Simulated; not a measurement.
# NaNiO2: parallel and opposed starts

A self-consistent run ends on one state, which hangs on the start. Several orders of NaNiO2 are therefore started and their energies compared.

Main program and level: unnamed code; PBEsol with U = 6 eV on Ni d; plane-wave spin-polarised DFT, collinear, default PAW files, self-consistent single point.

The experiments to compare with:

For NaNiO2, monoclinic Jahn-Teller distorted layered structure (30 g polycrystalline, solid-state synthesis in O2), “Ordering and Spin Waves in NaNiO2 : A Stacked Quantum Ferromagnet” (2004, arxiv:cond-mat/0409727) gives, by neutron diffraction: moment (ordered moment per Ni, approximate) about 1 μB [only stated as consistent with modelling of very weak magnetic Bragg peaks; no refined …].

This is a report of a sequence of runs, with most program output left out.

### 1. The starting structure

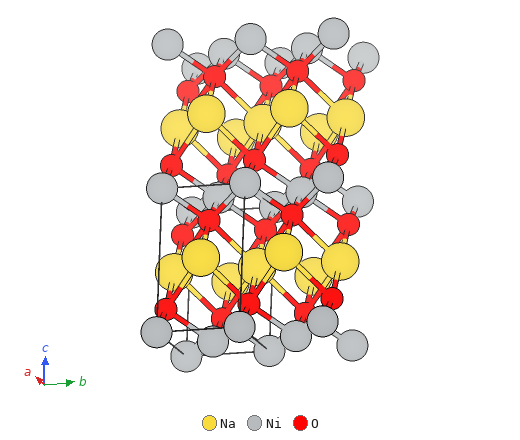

Start, viewed from a free direction; sodium yellow, nickel light grey, oxygen red. 1×2×2 cells are drawn. This picture shows the conventional cell, with its axes. Some periodic images of atoms are drawn too.

### 2. Start 1: ferro +

The density is converged from the given moments; the state reached depends on that start.

All moments start parallel, the simplest order.

Input file input.yaml:

```yaml
crystal:
  lattice:
    - [2.665, -1.43, 0.0]
    - [2.665, 1.43, 0.0]
    - [-1.9576592612, 0.0, 5.2359975379]
  atoms:
    - { symbol: Na, position: [0.5, 0.5, 0.5] }
    - { symbol: Ni, position: [0.0, 0.0, 0.0], spin: 2.0 }
    - { symbol: O, position: [0.278, 0.278, 0.795] }
    - { symbol: O, position: [0.722, 0.722, 0.205] }
magnetization:
  spin_polarized: true
kpoints:
  mp_grid: { grid: [12, 12, 6] }
hamiltonian:
  xc: pbesol
  hubbard:
    sites: [{ species: Ni, l: d, u_eff: 6.0 }]
    projectors: ortho-atomic
scf:
  occupations: { method: fermi_dirac, width: 0.05 }
checkpoint:
  write: ground.run
  compress: false
  write_wavefunctions: false
  write_every: 100000
```

Launch:

```
dft run input.yaml --threads 4 --pin off --max-ram 8192MiB --backend cpu --events-out ev --progress --plain --runs-dir out
```

Run time: 23 s. Hardware: 4 threads of Intel Xeon at 2.70GHz, shared host; peak memory 1.7 GiB.

Site moment by atom:

```csv
atom,site moment (μB)
Na1,0.00
Ni2,1.14
O3,-0.09
O4,-0.09
```

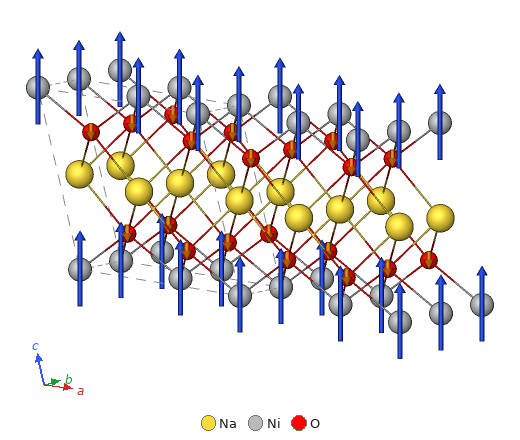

Site moment as arrows, the longest 1.14 μB. Up and down stand for the sign. Arrows give size and sign along the axis of quantisation, drawn up and down the page. Each arrow also spans its atom, so small moments look longer than they are. The two directions have two colours. 2×2×1 conventional cells are drawn. Some periodic images of atoms are drawn too.

The run ends ferromagnetic, with moments up to 1.14 μB.

### 3. Run 2 (antiferro q=(0,1/2,0) +−)

Wavevectors q are in fractions of the reciprocal vectors of the first cell as typed.

Now an order with opposed moments, at the same cutoff and smearing.

The shells start from the occupation matrices of the lowest run so far, in the hope that the orders share one orbital state.

The cell is doubled to 8 atoms to hold this order.

Input file input.yaml:

```yaml
crystal:
  lattice:
    - [2.665, -1.43, 0.0]
    - [5.33, 2.86, 0.0]
    - [-1.9576592612, 0.0, 5.2359975379]
  atoms:
    - { symbol: Na, position: [0.5, 0.25, 0.5] }
    - { symbol: Na, position: [0.5, 0.75, 0.5] }
    - { symbol: Ni, position: [0.0, 0.0, 0.0], spin: 2.0 }
    - { symbol: Ni, position: [0.0, 0.5, 0.0], spin: -2.0 }
    - { symbol: O, position: [0.278, 0.139, 0.795] }
    - { symbol: O, position: [0.278, 0.639, 0.795] }
    - { symbol: O, position: [0.722, 0.361, 0.205] }
    - { symbol: O, position: [0.722, 0.861, 0.205] }
magnetization:
  spin_polarized: true
kpoints:
  mp_grid: { grid: [12, 6, 6] }
hamiltonian:
  xc: pbesol
  hubbard:
    occupation_matrices:
      a1_more:
        matrix:
          - [0.9975, -0.0012, 0.0, -0.0002, 0.0]
          - [-0.0012, 0.9921, 0.0, -0.0038, 0.0]
          - [0.0, 0.0, 0.8166, 0.0, 0.1186]
          - [-0.0002, -0.0038, 0.0, 0.9944, 0.0]
          - [0.0, 0.0, 0.1186, 0.0, 0.9199]
      a1_less:
        matrix:
          - [0.9948, 0.0312, 0.0, 0.0251, 0.0]
          - [0.0312, 0.5231, 0.0, -0.3784, 0.0]
          - [0.0, 0.0, 0.5766, 0.0, 0.3027]
          - [0.0251, -0.3784, 0.0, 0.6952, 0.0]
          - [0.0, 0.0, 0.3027, 0.0, 0.7791]
    sites:
      - { site: 2, l: d, u_eff: 6.0, starting_ns: [{ spin: up, occupation_matrix: a1_more }, { spin: down, occupation_matrix: a1_less }] }
      - { site: 3, l: d, u_eff: 6.0, starting_ns: [{ spin: up, occupation_matrix: a1_less }, { spin: down, occupation_matrix: a1_more }] }
    projectors: ortho-atomic
scf:
  occupations: { method: fermi_dirac, width: 0.05 }
  lower_state_search: "off"
checkpoint:
  write: ground.run
  compress: false
  write_wavefunctions: false
  write_every: 100000
```

Wall time 54 s (4 threads); peak memory 1.6 GiB.

Site moment by atom:

```csv
atom,site moment (μB)
Na1,0.00
Na2,0.00
Ni3,1.09
Ni4,-1.09
O5,0.06
O6,-0.06
O7,-0.06
O8,0.06
```

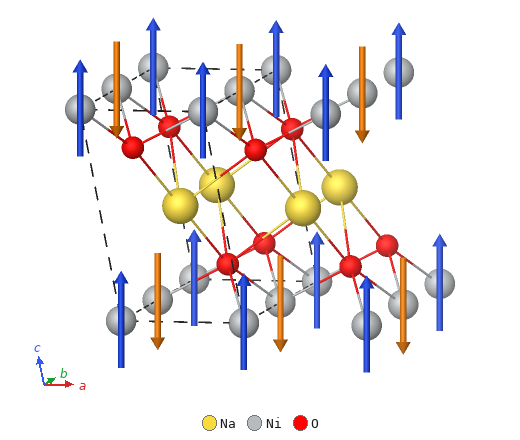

Site moment as arrows, the longest 1.09 μB. Up and down stand for the sign. Arrows give size and sign along the axis of quantisation, drawn up and down the page. The two directions have two colours. Bonds to atoms that aren't drawn are left out. 2×1×1 cells are drawn. Some periodic images of atoms are drawn too.

The run ends antiferromagnetic, with moments up to 1.09 μB, 2.65 meV an atom above the first run in free energy.

### 4. Order 3, typed as antiferro q=(0,0,1/2) +−

The shells start from the occupation matrices of the lowest run so far, in the hope that the orders share one orbital state.

The cell is doubled to 8 atoms to hold this order.

This run holds the same structure in another cell (b 6.049 → 3.024 Å, c 5.590 → 11.180 Å).

input.yaml, the sections that differ from step 3:

```yaml
crystal:
  lattice:
    - [2.665, -1.43, 0.0]
    - [2.665, 1.43, 0.0]
    - [-3.9153185224, 0.0, 10.4719950758]
  atoms:
    - { symbol: Na, position: [0.5, 0.5, 0.25] }
    - { symbol: Na, position: [0.5, 0.5, 0.75] }
    - { symbol: Ni, position: [0.0, 0.0, 0.0], spin: 2.0 }
    - { symbol: Ni, position: [0.0, 0.0, 0.5], spin: -2.0 }
    - { symbol: O, position: [0.278, 0.278, 0.3975] }
    - { symbol: O, position: [0.278, 0.278, 0.8975] }
    - { symbol: O, position: [0.722, 0.722, 0.1025] }
    - { symbol: O, position: [0.722, 0.722, 0.6025] }
kpoints:
  mp_grid: { grid: [12, 12, 3] }
# magnetization, hamiltonian, scf, checkpoint: as in step 3
```

Wall time 30 s (4 threads); peak memory 1.1 GiB; 1.8 min of CPU time.

Site moment by atom:

```csv
atom,site moment (μB)
Na1,0.00
Na2,0.00
Ni3,1.13
Ni4,-1.13
O5,0.08
O6,-0.08
O7,-0.08
O8,0.08
```

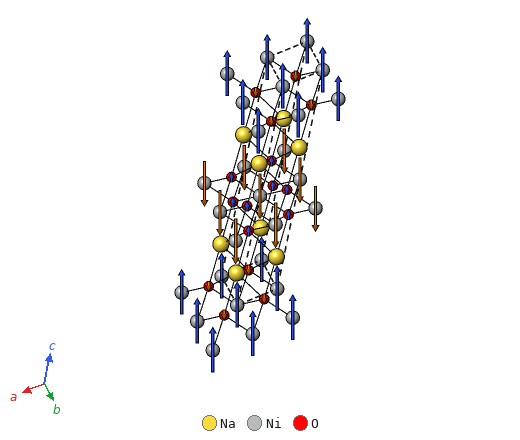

Site moment as arrows, the longest 1.13 μB. Up and down stand for the sign. Arrows give size and sign along the axis of quantisation, drawn up and down the page. Each arrow also spans its atom, so small moments look longer than they are. The two directions have two colours. Bonds to atoms that aren't drawn are left out. 2×2×1 cells are drawn. Some periodic images of atoms are drawn too.

The run ends antiferromagnetic, with moments up to 1.13 μB, 0.720 meV an atom above the first run in free energy.

### 5. Order 4, typed as antiferro q=(1/2,1/2,0) +−

The shells start from the occupation matrices of the lowest run so far, in the hope that the orders share one orbital state.

The cell is doubled to 8 atoms to hold this order.

This run holds the same structure in another cell (a 3.024 → 6.049 Å, b 3.024 → 5.330 Å, c 11.180 → 5.590 Å, α 108.0 → 110.5°, γ 56.4 → 28.2°).

input.yaml, the sections that differ from step 4:

```yaml
crystal:
  lattice:
    - [5.33, -2.86, 0.0]
    - [5.33, 0.0, 0.0]
    - [-1.9576592612, 0.0, 5.2359975379]
  atoms:
    - { symbol: Na, position: [0.0, 0.5, 0.5] }
    - { symbol: Na, position: [0.5, 0.5, 0.5] }
    - { symbol: Ni, position: [0.0, 0.0, 0.0], spin: 2.0 }
    - { symbol: Ni, position: [0.5, 0.0, 0.0], spin: -2.0 }
    - { symbol: O, position: [0.0, 0.278, 0.795] }
    - { symbol: O, position: [0.5, 0.278, 0.795] }
    - { symbol: O, position: [0.0, 0.722, 0.205] }
    - { symbol: O, position: [0.5, 0.722, 0.205] }
kpoints:
  mp_grid: { grid: [6, 12, 6] }
# magnetization, hamiltonian, scf, checkpoint: as in step 4
```

The job ended after 16 s (4 threads; peak memory 1 GiB).

The run ends antiferromagnetic, with moments up to 1.14 μB, 0.460 meV an atom below the first run in free energy.

### 6. Run 5 (antiferro q=(1/2,1/2,1/2) +−)

To compare like with like, the orbital state of the lowest run so far is carried over.

This order needs a doubled cell of 8 atoms.

This run holds the same structure in another cell (c 5.590 → 5.474 Å, α 110.5 → 82.6°, β 108.0 → 76.3°).

Input file input.yaml:

```yaml
crystal:
  lattice:
    - [5.33, -2.86, 0.0]
    - [5.33, 0.0, 0.0]
    - [0.7073407388, -1.43, 5.2359975379]
  atoms:
    - { symbol: Na, position: [0.75, 0.5, 0.5] }
    - { symbol: Na, position: [0.25, 0.5, 0.5] }
    - { symbol: Ni, position: [0.0, 0.0, 0.0], spin: 2.0 }
    - { symbol: Ni, position: [0.5, 0.0, 0.0], spin: -2.0 }
    - { symbol: O, position: [0.6025, 0.278, 0.795] }
    - { symbol: O, position: [0.1025, 0.278, 0.795] }
    - { symbol: O, position: [0.8975, 0.722, 0.205] }
    - { symbol: O, position: [0.3975, 0.722, 0.205] }
magnetization:
  spin_polarized: true
kpoints:
  mp_grid: { grid: [11, 11, 11] }
hamiltonian:
  xc: pbesol
  hubbard:
    occupation_matrices:
      a1_more:
        matrix:
          - [0.9979, -0.0006, 0.0, -0.0004, 0.0]
          - [-0.0006, 0.9951, 0.0, -0.002, 0.0]
          - [0.0, 0.0, 0.8197, 0.0, 0.1267]
          - [-0.0004, -0.002, 0.0, 0.9966, 0.0]
          - [0.0, 0.0, 0.1267, 0.0, 0.908]
      a1_less:
        matrix:
          - [0.9932, 0.0343, 0.0, 0.0289, 0.0]
          - [0.0343, 0.5315, 0.0, -0.3757, 0.0]
          - [0.0, 0.0, 0.5623, 0.0, 0.2981]
          - [0.0289, -0.3757, 0.0, 0.6933, 0.0]
          - [0.0, 0.0, 0.2981, 0.0, 0.7913]
    sites:
      - { site: 2, l: d, u_eff: 6.0, starting_ns: [{ spin: up, occupation_matrix: a1_more }, { spin: down, occupation_matrix: a1_less }] }
      - { site: 3, l: d, u_eff: 6.0, starting_ns: [{ spin: up, occupation_matrix: a1_less }, { spin: down, occupation_matrix: a1_more }] }
    projectors: ortho-atomic
scf:
  occupations: { method: fermi_dirac, width: 0.05 }
  lower_state_search: "off"
checkpoint:
  write: ground.run
  compress: false
  write_wavefunctions: false
  write_every: 100000
```

The job ended after 36 s (4 threads; peak memory 2.1 GiB; 2.3 min of CPU time).

The run ends antiferromagnetic, with moments up to 1.13 μB.

### 7. Order 6, typed as antiferro q=(0,1/2,1/2) +−

To compare like with like, the orbital state of the lowest run so far is carried over.

This order needs a doubled cell of 8 atoms.

This run holds the same structure in another cell (a 6.049 → 3.024 Å, b 5.330 → 6.049 Å, α 82.6 → 76.3°, β 76.3 → 90.6°, γ 28.2 → 56.4°).

input.yaml, the sections that differ from step 6:

```yaml
crystal:
  lattice:
    - [2.665, -1.43, 0.0]
    - [5.33, 2.86, 0.0]
    - [0.7073407388, 1.43, 5.2359975379]
  atoms:
    - { symbol: Na, position: [0.5, 0.0, 0.5] }
    - { symbol: Na, position: [0.5, 0.5, 0.5] }
    - { symbol: Ni, position: [0.0, 0.0, 0.0], spin: 2.0 }
    - { symbol: Ni, position: [0.0, 0.5, 0.0], spin: -2.0 }
    - { symbol: O, position: [0.278, 0.7415, 0.795] }
    - { symbol: O, position: [0.278, 0.2415, 0.795] }
    - { symbol: O, position: [0.722, 0.2585, 0.205] }
    - { symbol: O, position: [0.722, 0.7585, 0.205] }
kpoints:
  mp_grid: { grid: [11, 6, 5] }
# magnetization, hamiltonian, scf, checkpoint: as in step 6
```

Wall time 39 s (4 threads); peak memory 1.3 GiB; 2.4 min of CPU time.

The run ends antiferromagnetic, with moments up to 1.10 μB, 2.12 meV an atom above the first run in free energy.

### 8. Run 7 (ferro +)

The same order again, its shells started from the orbital state of the lowest run.

Input file input.yaml:

```yaml
crystal:
  lattice:
    - [2.665, -1.43, 0.0]
    - [2.665, 1.43, 0.0]
    - [-1.9576592612, 0.0, 5.2359975379]
  atoms:
    - { symbol: Na, position: [0.5, 0.5, 0.5] }
    - { symbol: Ni, position: [0.0, 0.0, 0.0], spin: 2.0 }
    - { symbol: O, position: [0.278, 0.278, 0.795] }
    - { symbol: O, position: [0.722, 0.722, 0.205] }
magnetization:
  spin_polarized: true
kpoints:
  mp_grid: { grid: [12, 12, 6] }
hamiltonian:
  xc: pbesol
  hubbard:
    occupation_matrices:
      a1_more:
        matrix:
          - [0.9979, -0.0006, 0.0, -0.0004, 0.0]
          - [-0.0006, 0.9951, 0.0, -0.002, 0.0]
          - [0.0, 0.0, 0.8197, 0.0, 0.1267]
          - [-0.0004, -0.002, 0.0, 0.9966, 0.0]
          - [0.0, 0.0, 0.1267, 0.0, 0.908]
      a1_less:
        matrix:
          - [0.9932, 0.0343, 0.0, 0.0289, 0.0]
          - [0.0343, 0.5315, 0.0, -0.3757, 0.0]
          - [0.0, 0.0, 0.5623, 0.0, 0.2981]
          - [0.0289, -0.3757, 0.0, 0.6933, 0.0]
          - [0.0, 0.0, 0.2981, 0.0, 0.7913]
    sites:
      - { site: 1, l: d, u_eff: 6.0, starting_ns: [{ spin: up, occupation_matrix: a1_more }, { spin: down, occupation_matrix: a1_less }] }
    projectors: ortho-atomic
scf:
  occupations: { method: fermi_dirac, width: 0.05 }
  lower_state_search: "off"
checkpoint:
  write: ground.run
  compress: false
  write_wavefunctions: false
  write_every: 100000
```

Run time: 13 s. Hardware: 4 threads; peak memory 0.69 GiB.

The run ends ferromagnetic, with moments up to 1.14 μB.

It ends on the same state as the earlier run of this order.

### 9. Order 8, typed as antiferro q=(0,0,1/2) +−

An open shell under U can end in several orbital states, so this order is run again from the occupation matrices of the lowest run so far.

input.yaml, as its differences from that of step 8:

```diff
@@ -4,8 +4,12 @@
     - [2.665, 1.43, 0.0]
-    - [-1.9576592612, 0.0, 5.2359975379]
+    - [-3.9153185224, 0.0, 10.4719950758]
   atoms:
-    - { symbol: Na, position: [0.5, 0.5, 0.5] }
+    - { symbol: Na, position: [0.5, 0.5, 0.25] }
+    - { symbol: Na, position: [0.5, 0.5, 0.75] }
     - { symbol: Ni, position: [0.0, 0.0, 0.0], spin: 2.0 }
-    - { symbol: O, position: [0.278, 0.278, 0.795] }
-    - { symbol: O, position: [0.722, 0.722, 0.205] }
+    - { symbol: Ni, position: [0.0, 0.0, 0.5], spin: -2.0 }
+    - { symbol: O, position: [0.278, 0.278, 0.3975] }
+    - { symbol: O, position: [0.278, 0.278, 0.8975] }
+    - { symbol: O, position: [0.722, 0.722, 0.1025] }
+    - { symbol: O, position: [0.722, 0.722, 0.6025] }
 magnetization:
@@ -13,3 +17,3 @@
 kpoints:
-  mp_grid: { grid: [12, 12, 6] }
+  mp_grid: { grid: [12, 12, 3] }
 hamiltonian:
@@ -33,3 +37,4 @@
     sites:
-      - { site: 1, l: d, u_eff: 6.0, starting_ns: [{ spin: up, occupation_matrix: a1_more }, { spin: down, occupation_matrix: a1_less }] }
+      - { site: 2, l: d, u_eff: 6.0, starting_ns: [{ spin: up, occupation_matrix: a1_more }, { spin: down, occupation_matrix: a1_less }] }
+      - { site: 3, l: d, u_eff: 6.0, starting_ns: [{ spin: up, occupation_matrix: a1_less }, { spin: down, occupation_matrix: a1_more }] }
     projectors: ortho-atomic
```

It took 27 s on 4 threads; peak memory 1.1 GiB.

The run ends antiferromagnetic, with moments up to 1.13 μB, 0.720 meV an atom above the first run in free energy.

It ends on the same state as the earlier run of this order.

### 10. Run 9 (antiferro q=(0,1/2,0) +−)

An open shell under U can end in several orbital states, so this order is run again from the occupation matrices of the lowest run so far.

input.yaml, the sections that differ from step 9:

```yaml
crystal:
  lattice:
    - [2.665, -1.43, 0.0]
    - [5.33, 2.86, 0.0]
    - [-1.9576592612, 0.0, 5.2359975379]
  atoms:
    - { symbol: Na, position: [0.5, 0.25, 0.5] }
    - { symbol: Na, position: [0.5, 0.75, 0.5] }
    - { symbol: Ni, position: [0.0, 0.0, 0.0], spin: 2.0 }
    - { symbol: Ni, position: [0.0, 0.5, 0.0], spin: -2.0 }
    - { symbol: O, position: [0.278, 0.139, 0.795] }
    - { symbol: O, position: [0.278, 0.639, 0.795] }
    - { symbol: O, position: [0.722, 0.361, 0.205] }
    - { symbol: O, position: [0.722, 0.861, 0.205] }
kpoints:
  mp_grid: { grid: [12, 6, 6] }
# magnetization, hamiltonian, scf, checkpoint: as in step 9
```

Elapsed: 51 s, on 4 threads; peak memory 1.6 GiB.

The run ends antiferromagnetic, with moments up to 1.09 μB, 2.65 meV an atom above the first run in free energy.

It ends on the same state as the earlier run of this order.

### 11. Energies of the orders

Lowest of the starts tried; no proof of the ground state. Ranking, by row:

```csv
typed order,final state,order kept,energy over the lowest (meV an atom),energy (meV a magnetic atom),largest moment (μB),net moment (μB a cell),atoms
"antiferro q=(1/2,1/2,0) +-",antiferromagnetic,yes,0,0,1.136,0,8
ferro +,ferromagnetic,yes,0.46,1.838,1.139,1,4
"antiferro q=(1/2,1/2,1/2) +-",antiferromagnetic,yes,0.498,1.992,1.132,0,8
"antiferro q=(0,0,1/2) +-",antiferromagnetic,yes,1.18,4.719,1.13,0,8
"antiferro q=(0,1/2,1/2) +-",antiferromagnetic,yes,2.584,10.34,1.101,0,8
"antiferro q=(0,1/2,0) +-",antiferromagnetic,yes,3.109,12.43,1.095,0,8
```

### 12. Against a Heisenberg model

Couplings from a run on the lowest state (constrained moments), for some of the shells:

```csv
pair,distance (Å),mean J (meV),range within the shell (meV)
Ni–Ni,2.86,2.42,0
Ni–Ni,3.02,-0.518,0
Ni–Ni,5.05,0.0207,0
Ni–Ni,5.33,-0.0754,0
Ni–Ni,5.47,0.0260,0
Ni–Ni,5.59,-0.0047,0
Ni–Ni,5.72,0.0230,0
Ni–Ni,6.05,0.921,0
```

With E = −Σ J e·e over ordered pairs, summed pair by pair out to 11.54 Å, the orders cost (meV a magnetic atom):

```csv
typed order,self-consistent,from the couplings
"antiferro q=(1/2,1/2,0) +-",0.0,0.0
ferro +,1.8,3.8
"antiferro q=(1/2,1/2,1/2) +-",2.0,2.0
"antiferro q=(0,0,1/2) +-",4.7,5.6
"antiferro q=(0,1/2,1/2) +-",10.3,11.3
"antiferro q=(0,1/2,0) +-",12.4,13.0
```

### 13. Outcome

```json
{"lowest state found": "antiferromagnetic (typed antiferro q=(1/2,1/2,0) +−)", "largest site moment in that state": "1.14 μB", "net moment a cell in that state": "0 μB", "next state": "ferromagnetic, 1.84 meV a magnetic atom higher"}
```

In words: Of the runs that finished, the antiferromagnetic state from the start «antiferro q=(1/2,1/2,0) +−» lies lowest, with moments up to 1.14 μB, 1.8 meV a magnetic atom below the next, a ferromagnetic state. The two lowest states lie so close that the mesh, the functional or spin–orbit coupling could swap them. The moments on Ni change by no more than 4 % between the orders, so they keep their size. The couplings rank the orders otherwise than the self-consistent runs; why was not tested. These are free energies at a smearing of 0.05 eV.

Caveats: The k meshes of the cells are not all equivalent, which blurs small differences. Only free energies at a smearing of 0.05 eV are compared; with states at the Fermi level the differences shift at zero width. Only the starts of this study were tried; further patterns, canted and longer-period orders are not in the ranking. Computed site moments are spin alone, inside a sphere; measured ones hold the orbital part as well. The cell is a database entry; whether it is the phase that this substance takes at low temperature was not checked, so the results belong to this structure alone. The program's own search for lower states was off in the run that this rests on.

Comparison with the measured values:

| quantity | measured | PBEsol with U = 6 eV on Ni d |
| --- | --- | --- |
| moment (Ni) (μB) | 1 | 1.14 (+13.6 %) |

Measured values from arxiv:cond-mat/0409727 (2004).

Verdict: The moment is off by +13.6 %. No cell relaxation is part of this session.

[Logs and program files are shortened in this print: banners, set-up blocks, solver, clock and traceback lines can be left out without a mark of their own.]

[Logs are printed without paths, hosts, clocks, repeated set-up lines and the standing remarks that a program may print on its own settings, such as how far it seeks lower states.]

[Hosts, paths, dates, database ids (printed as entryN), source tags and the programs' standing remarks are cut or masked in the printed files.]

[Where a cell is said to come from a database of computed structures, the database is the Materials Project.]
